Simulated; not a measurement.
# CH₃Cl₃Sn: a spread of methods and bases

How do the results and run time of CH₃Cl₃Sn respond when the settings are drawn wide?

Program: an electronic-structure code, Gaussian basis. Level of theory: the settings change from run to run. These are calculated values, not measurements.

### Step 1. The geometry

The geometry comes from an earlier relaxation with PBE0-D4 in a triple-zeta def2 set; it is a stationary point, not always the lowest conformer. Sn takes a core potential in def2 sets; no spin-orbit term is included.

SMILES `[CH3][Sn]([Cl])([Cl])[Cl]`, 8 atoms, charge 0, spin multiplicity 1.

Atoms are counted from 1 here; the program's logs count them from 0.

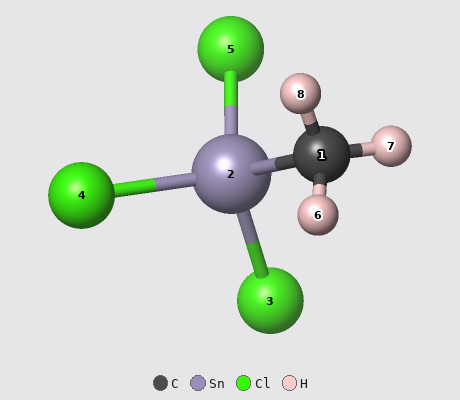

The structure; carbon dark grey, tin purple, chlorine green, hydrogen pink; atoms are numbered from 1 in the order of the file.

### Step 2. HF/def2-TZVPP

Options: density fitting with def2-universal-jkfit.

The input, in.yaml:

```yaml
crystal:
  periodic: [false, false, false]
  atoms:
    - {symbol: C, position_ang: [-0.867851, -0.274914, 0.843304]}
    - {symbol: Sn, position_ang: [0.616081, 0.176910, -0.591627]}
    - {symbol: Cl, position_ang: [2.491729, -1.147107, -0.345052]}
    - {symbol: Cl, position_ang: [-0.141471, -0.135826, -2.750355]}
    - {symbol: Cl, position_ang: [1.324089, 2.369859, -0.444740]}
    - {symbol: H, position_ang: [-1.171052, -1.312402, 0.711235]}
    - {symbol: H, position_ang: [-0.445139, -0.125457, 1.835651]}
    - {symbol: H, position_ang: [-1.714285, 0.391839, 0.685985]}
basis:
  gaussian: {orbitals: def2-TZVPP, fitting: {mean_field: def2-universal-jkfit}}
hamiltonian: {xc: {name: HF}}
```

Run with:

```
$ dft run in.yaml --threads 4 --pin off --events-out ev --progress --plain --max-ram 10444MiB
```

The log of the run:

```text
Functional definition: HF
  name "HF"
  cite "Fock, Z. Phys. 61, 126 (1930) doi:10.1007/BF01340294"
  parent pbe
  exchange = exact_x
  correlation = 0
731 factors; integrals over basis functions are off by at most 1.4e0 eV
mean field evaluation 1: about -44397.8087 eV, gradient 3.0e1 eV
mean field evaluation 2: about -44399.6415 eV, gradient 1.6e1 eV
mean field evaluation 4: about -44400.2032 eV, gradient 7.5e-1 eV
mean field -44400.20637992 eV, -1631.6774889212 hartree, gradient 2.4e-5 eV, S^2 0.000000; 0 other end points of the search recorded, 0 dependent functions left out
reference -44400.20637992 eV, -1631.6774889212 hartree; 41, 41 occupied and 208, 208 virtual orbitals, 731 factors
Total energy: -44400.20637992 eV, -1631.6774889212 hartree
```

It took 1.4 s on 4 threads of Intel Xeon Platinum 8488C, shared host; peak memory 0.5 GiB.

### Step 3. PBE0/def2-SVPD

This run has charge +1, multiplicity 2, a point charge of 2.00 e beside it, D4 dispersion, high accuracy, the search for lower states set to full.

in.yaml: that of step 2 with these lines changed.

```diff
@@ -12,3 +12,7 @@
 basis:
-  gaussian: {orbitals: def2-TZVPP, fitting: {mean_field: def2-universal-jkfit}}
-hamiltonian: {xc: {name: HF}}
+  gaussian: {orbitals: def2-SVPD, point_charges: [{charge: 2.00, position_ang: [6.308, -0.183, 0.983]}]}
+total_charge: 1
+magnetization: {spin_polarized: true, initial_magnetization: 1}
+hamiltonian: {xc: {name: PBE0}, dispersion: d4}
+accuracy: high
+scf: {lower_state_search: full}
```

The command is unchanged.

The log of the run:

```text
Functional definition: PBE0
  name "PBE0"
  cite "Adamo & Barone, J. Chem. Phys. 110, 6158 (1999) doi:10.1063/1.478522"
  cite "Perdew, Burke & Ernzerhof, Phys. Rev. Lett. 77, 3865 (1996) doi:10.1103/PhysRevLett.77.3865"
  parent pbe
  parameter a = 0.25
  parameter kappa = 0.804
  parameter beta = 0.06672455060314922
  exchange = (1 - a)*pbe_x(kappa = kappa, mu = beta*pi^2/3) + a*exact_x
  correlation = pbe_c(beta = beta)
3142 factors; integrals over basis functions are off by at most 3.8e-9 eV
mean field evaluation 1: about -44439.7654 eV, gradient 4.0e1 eV
mean field evaluation 2: about -44439.9092 eV, gradient 4.0e1 eV
mean field evaluation 4: about -44447.0951 eV, gradient 1.4e1 eV
mean field evaluation 8: about -44448.7420 eV, gradient 1.6e0 eV
mean field evaluation 16: about -44448.8142 eV, gradient 1.5e-1 eV
mean field evaluation 32: about -44448.8214 eV, gradient 2.3e-3 eV
mean field evaluation 64: about -44448.7413 eV, gradient 5.4e-1 eV
mean field evaluation 96: about -44433.7328 eV, gradient 3.5e1 eV
mean field evaluation 128: about -44430.9750 eV, gradient 4.7e1 eV
mean field evaluation 160: about -44448.8214 eV, gradient 1.3e-3 eV
mean field evaluation 192: about -44448.8214 eV, gradient 1.4e-7 eV
mean field evaluation 224: about -44448.8214 eV, gradient 8.9e-3 eV
mean field evaluation 256: about -44448.8214 eV, gradient 1.3e-7 eV
mean field -44448.82141832 eV, -1633.4640586299 hartree, gradient 3.1e-8 eV, S^2 0.760151; 11 other end points of the search recorded, 0 dependent functions left out
reference -44448.82142180 eV, -1633.4640587580 hartree; 41, 40 occupied and 116, 117 virtual orbitals, 3142 factors
Total energy: -44449.03797262 eV, -1633.4720168536 hartree
```

Run time: 58 s. Hardware: 4 threads of Intel Xeon Platinum 8488C, shared host; peak memory 1.3 GiB.

⟨S²⟩ 0.760.

### Step 4. RPBE/def2-SVPD

Options: atoms shaken by 0.15 Å.

The input, in.yaml:

```yaml
crystal:
  periodic: [false, false, false]
  atoms:
    - {symbol: C, position_ang: [-0.825454, -0.579943, 0.848033]}
    - {symbol: Sn, position_ang: [0.552639, -0.173861, -0.586002]}
    - {symbol: Cl, position_ang: [2.524313, -1.328091, -0.430685]}
    - {symbol: Cl, position_ang: [-0.047470, -0.165281, -2.841970]}
    - {symbol: Cl, position_ang: [1.387587, 2.498832, -0.590846]}
    - {symbol: H, position_ang: [-0.966955, -1.367018, 0.738936]}
    - {symbol: H, position_ang: [-0.376574, -0.163484, 1.806243]}
    - {symbol: H, position_ang: [-1.752875, 0.225979, 0.607313]}
basis:
  gaussian: {orbitals: def2-SVPD}
hamiltonian: {xc: {name: RPBE}}
```

Same command.

The log of the run:

```text
Functional definition: RPBE
  name "RPBE"
  cite "Hammer, Hansen & Nørskov, Phys. Rev. B 59, 7413 (1999) doi:10.1103/PhysRevB.59.7413"
  cite "Perdew, Burke & Ernzerhof, Phys. Rev. Lett. 77, 3865 (1996) doi:10.1103/PhysRevLett.77.3865"
  parameter kappa = 0.804
  parameter beta = 0.06672455060314922
  exchange = rpbe_x(kappa = kappa, mu = beta*pi^2/3)
  correlation = pbe_c(beta = beta)
1542 factors; their error is unknown
mean field evaluation 1: about -44460.7529 eV, gradient 6.4e1 eV
mean field evaluation 2: about -44440.4641 eV, gradient 9.7e1 eV
mean field evaluation 4: about -44470.6672 eV, gradient 1.2e1 eV
mean field evaluation 8: about -44471.1904 eV, gradient 8.2e-2 eV
mean field evaluation 16: about -44471.1488 eV, gradient 6.2e-5 eV
mean field -44471.14881784 eV, -1634.2845754281 hartree, gradient 6.2e-5 eV, S^2 0.000000; 0 other end points of the search recorded, 0 dependent functions left out
reference -44471.14887281 eV, -1634.2845774482 hartree; 41, 41 occupied and 116, 116 virtual orbitals, 1542 factors
Total energy: -44471.14887281 eV, -1634.2845774482 hartree
```

Run time: 1.6 s. Hardware: 4 threads of Intel Xeon Platinum 8488C, shared host; peak memory 0.5 GiB.

### Step 5. MP2/def2-TZVP

This run has unrestricted orbitals, atoms shaken by 0.03 Å, finite nuclei, correlated electrons set to all.

The input, in.yaml:

```yaml
crystal:
  periodic: [false, false, false]
  atoms:
    - {symbol: C, position_ang: [-0.816840, -0.250964, 0.825146]}
    - {symbol: Sn, position_ang: [0.622295, 0.198268, -0.613994]}
    - {symbol: Cl, position_ang: [2.510541, -1.182404, -0.319351]}
    - {symbol: Cl, position_ang: [-0.115662, -0.129449, -2.763537]}
    - {symbol: Cl, position_ang: [1.349488, 2.385458, -0.474215]}
    - {symbol: H, position_ang: [-1.151184, -1.259076, 0.637421]}
    - {symbol: H, position_ang: [-0.409364, -0.098193, 1.837076]}
    - {symbol: H, position_ang: [-1.682558, 0.421382, 0.676703]}
basis:
  gaussian: {orbitals: def2-TZVP, nuclear_model: gaussian}
magnetization: {spin_polarized: true, initial_magnetization: 0}
hamiltonian: {xc: {name: HF}}
correlation: {method: mp2, electrons: all}
output: {forces: true}
```

The command is unchanged.

The log of the run:

```text
Functional definition: HF
  name "HF"
  cite "Fock, Z. Phys. 61, 126 (1930) doi:10.1007/BF01340294"
  parent pbe
  exchange = exact_x
  correlation = 0
1453 factors; integrals over basis functions are off by at most 1.3e-3 eV
mean field evaluation 1: about -44397.6762 eV, gradient 2.1e1 eV
mean field evaluation 2: about -44397.6850 eV, gradient 2.1e1 eV
mean field evaluation 4: about -44400.0511 eV, gradient 1.9e0 eV
mean field evaluation 8: about -44400.0824 eV, gradient 1.8e-4 eV
mean field -44400.08235994 eV, -1631.6729312711 hartree, gradient 4.3e-6 eV, S^2 0.000000; 0 other end points of the search recorded, 0 dependent functions left out
reference -44400.08235994 eV, -1631.6729312711 hartree; 41, 41 occupied and 169, 169 virtual orbitals, 1453 factors
second order -38.78415197 eV of doubles, -0.00000000 eV of singles
the calculation of the forces begins
Total energy: -44438.86651191 eV, -1633.0982225672 hartree
Atom 0 at    -0.816840    -0.250964     0.825146 Å, force    -0.471719     0.836208     0.164062 eV/Å
Atom 1 at     0.622295     0.198268    -0.613994 Å, force     0.854913    -0.210831     0.074733 eV/Å
Atom 2 at     2.510541    -1.182404    -0.319351 Å, force    -0.760706     0.587921    -0.155915 eV/Å
Atom 3 at    -0.115662    -0.129449    -2.763537 Å, force     0.068501     0.027375     0.195714 eV/Å
Atom 4 at     1.349488     2.385458    -0.474215 Å, force    -0.095697    -0.359152    -0.044676 eV/Å
Atom 5 at    -1.151184    -1.259076     0.637421 Å, force     0.032385    -0.403325     0.189746 eV/Å
Atom 6 at    -0.409364    -0.098193     1.837076 Å, force    -0.115242    -0.248677    -0.478180 eV/Å
Atom 7 at    -1.682558     0.421382     0.676703 Å, force     0.487565    -0.229518     0.054516 eV/Å
Dipole moment:    -0.557164    -0.105986     0.442707 e Å
```

Run time: 23 s. Hardware: 4 threads of Intel Xeon Platinum 8488C, shared host; peak memory 1.1 GiB.

Largest force 0.974 eV/Å, dipole 3.46 D, ⟨S²⟩ 0.000.

### Step 6. SPW92/def2-mTZVP

Options: charge +1, multiplicity 2, atoms shaken by 0.03 Å, the search for lower states set to off.

The input, in.yaml:

```yaml
crystal:
  periodic: [false, false, false]
  atoms:
    - {symbol: C, position_ang: [-0.839206, -0.291059, 0.866695]}
    - {symbol: Sn, position_ang: [0.611400, 0.165710, -0.577213]}
    - {symbol: Cl, position_ang: [2.430283, -1.157725, -0.355000]}
    - {symbol: Cl, position_ang: [-0.181953, -0.127205, -2.724184]}
    - {symbol: Cl, position_ang: [1.319241, 2.406773, -0.426089]}
    - {symbol: H, position_ang: [-1.149325, -1.282520, 0.712799]}
    - {symbol: H, position_ang: [-0.420031, -0.149271, 1.874252]}
    - {symbol: H, position_ang: [-1.756637, 0.374525, 0.679499]}
basis:
  gaussian: {orbitals: def2-mTZVP}
total_charge: 1
magnetization: {spin_polarized: true, initial_magnetization: 1}
hamiltonian: {xc: {name: SPW92}}
scf: {lower_state_search: off}
output: {forces: true}
```

The command is unchanged.

The log of the run:

```text
Functional definition: SPW92
  name "SPW92"
  cite "Dirac, Proc. Camb. Phil. Soc. 26, 376 (1930) doi:10.1017/S0305004100016108"
  cite "Slater, Phys. Rev. 81, 385 (1951) doi:10.1103/PhysRev.81.385"
  cite "Perdew & Wang, Phys. Rev. B 45, 13244 (1992) doi:10.1103/PhysRevB.45.13244"
  exchange = slater_x
  correlation = pw_c
these checks for a lower state are left out or cut short: stability, starts, cluster_reference, orbital_swaps, neighbouring_geometries, increment
1380 factors; their error is unknown
mean field evaluation 1: about -44324.0754 eV, gradient 5.6e1 eV
mean field evaluation 2: about -44272.3346 eV, gradient 8.7e1 eV
mean field evaluation 4: about -44333.0871 eV, gradient 2.7e1 eV
mean field evaluation 8: about -44337.9379 eV, gradient 9.5e0 eV
mean field evaluation 16: about -44338.7206 eV, gradient 2.7e0 eV
mean field -44338.73964627 eV, -1629.4186281234 hartree, gradient 2.2e-6 eV, S^2 0.751077; 0 other end points of the search recorded, 0 dependent functions left out
the calculation of the forces begins
reference -44338.73968791 eV, -1629.4186296534 hartree; 41, 40 occupied and 89, 90 virtual orbitals, 1380 factors
Total energy: -44338.73968791 eV, -1629.4186296534 hartree
Atom 0 at    -0.839206    -0.291059     0.866695 Å, force    -1.499144     2.158625     0.607927 eV/Å
Atom 1 at     0.611400     0.165710    -0.577213 Å, force    -0.018206     0.885682    -0.321579 eV/Å
Atom 2 at     2.430283    -1.157725    -0.355000 Å, force     0.668870    -0.486029     0.132898 eV/Å
Atom 3 at    -0.181953    -0.127205    -2.724184 Å, force    -0.136067    -0.011040    -0.148629 eV/Å
Atom 4 at     1.319241     2.406773    -0.426089 Å, force    -0.136864    -0.303275     0.026127 eV/Å
Atom 5 at    -1.149325    -1.282520     0.712799 Å, force    -0.257233    -1.891578    -0.371612 eV/Å
Atom 6 at    -0.420031    -0.149271     1.874252 Å, force     0.143249     0.130419    -0.109205 eV/Å
Atom 7 at    -1.756637     0.374525     0.679499 Å, force     1.235393    -0.482803     0.184073 eV/Å
Dipole moment:    -0.499358    -0.147788     0.490933 e Å
Checks for a lower state left out: stability, starts, cluster_reference, orbital_swaps, neighbouring_geometries, increment
```

Run time: 1.6 s. Hardware: 4 threads of Intel Xeon Platinum 8488C, shared host; peak memory 0.5 GiB.

Largest force 2.698 eV/Å, ⟨S²⟩ 0.751.

(Part 1 of 2 ends here.)
